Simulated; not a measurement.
# Birefringence of AlN

AlN (space group P6₃mc, No. 186), a = 3.113 Å and c = 4.981 Å. The run used PBEsol, for independent particles, on a mesh of 12 × 12 × 7 k-points with the bands interpolated in between.

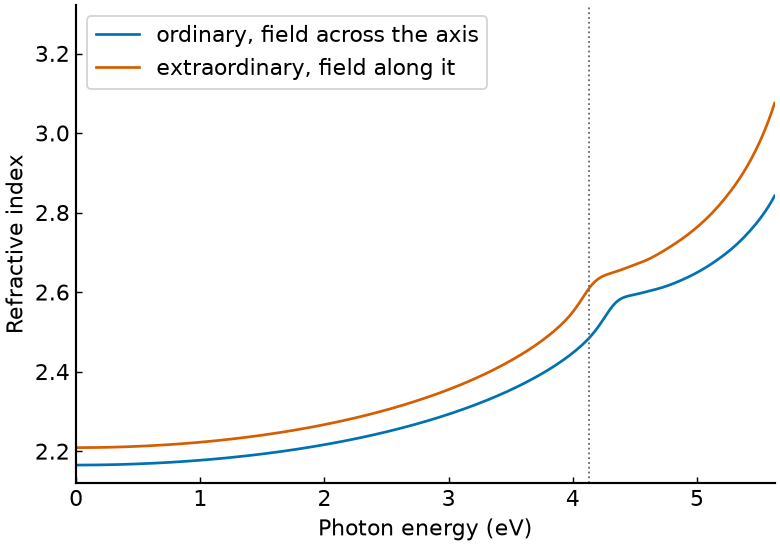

| photon energy (eV) | ordinary | extraordinary | difference |
| --- | --- | --- | --- |
| 0 | 2.166 | 2.209 | 0.043 |
| 1 | 2.178 | 2.223 | 0.045 |
| 2 | 2.217 | 2.267 | 0.050 |
| 3 | 2.293 | 2.355 | 0.062 |

In this calculation the crystal is optically positive below the gap: light polarised along the optic axis sees the higher index, and the difference far below the gap is 0.043. At 4.0 eV, just below the smallest vertical gap of 4.13 eV, it is 0.103. The dotted line marks that gap. Local fields are left out. They act differently on the two directions and can change the difference.

Excitons, which would raise the index near the gap, are left out. PBEsol as a rule gives too small a gap, and with it too large a refractive index.

Measured cost: 8.6 s on 4 threads of Arm Neoverse V2, shared host (SCF, optical response and bands, PBEsol, AlN, 4 atoms, k-mesh 8×8×5, cutoff 420 eV, dense mesh 12×12×7).
